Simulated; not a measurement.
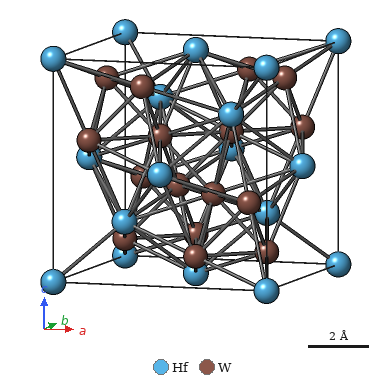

An orthographic ball-and-stick view of the structure, slightly off an axis. The conventional unit cell is drawn as a box. Cell: a = 7.59 Å, b = 7.59 Å, c = 7.59 Å, α = 90.00°, β = 90.00°, γ = 90.00°.

The model was built from a structure as deposited in the Crystallography Open Database. Earlier steps of the study, as a rule a relaxation of our own, may have changed the cell and positions, so they can lie some per cent off the listed ones. An electronic-structure calculation with the program was run on it.

Q: What is this?

A: Chemical formula HfW$_{2}$. It belongs to space group Fd-3m (No. 227) and has a face-centred cubic lattice. Among the common structure types it is cubic Laves phase (C15, MgCu₂ type). The cell comprises 8 formula units: 8 Hf, 16 W. Hf bonds to twelve W and four Hf (about 3.1 Å to W, 3.3 Å to Hf). The neighbours of W are six Hf and six W (about 3.1 Å to Hf, 2.7 Å to W). The bonds build a three-dimensional framework.

All computed values are from the program, DFT r2SCAN, scalar-relativistic, plane waves, PAW. Settings: wavefunction cutoff 500 eV, k-points about 0.18 Å⁻¹ apart, Gaussian smearing of 0.1 eV, no spin polarisation.

Q: Does it come out as a metal, or with a gap?

A: A metal: bands cross the Fermi level.

Q: List the Bader charges.

A: Hf +1.54 e; W -0.77 e.

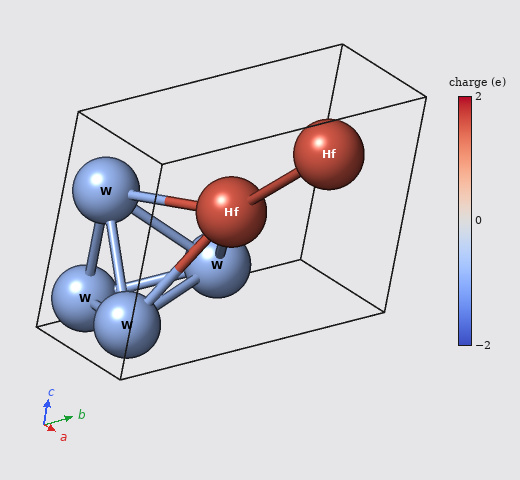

The atoms coloured by those charges. The run's cell of 6 atoms is drawn, so axes and origin can differ from the first picture.

Q: Does this geometry sit at a stationary point of the energy?

A: Yes. All forces vanish to within 0.01 eV/Å. The pressure is 0.0 GPa, close to zero.

Time and hardware: the r2SCAN single point behind this (6 atoms in its input) took 2.7 min on one thread of Arm Neoverse V1, with a peak memory of 0.87 GiB. Launch command: `dft run input.yaml --threads 1 --pin off --max-ram 2560MiB --backend cpu --events-out ev --progress --plain --runs-dir out`. The host was shared, and the program was a development build.
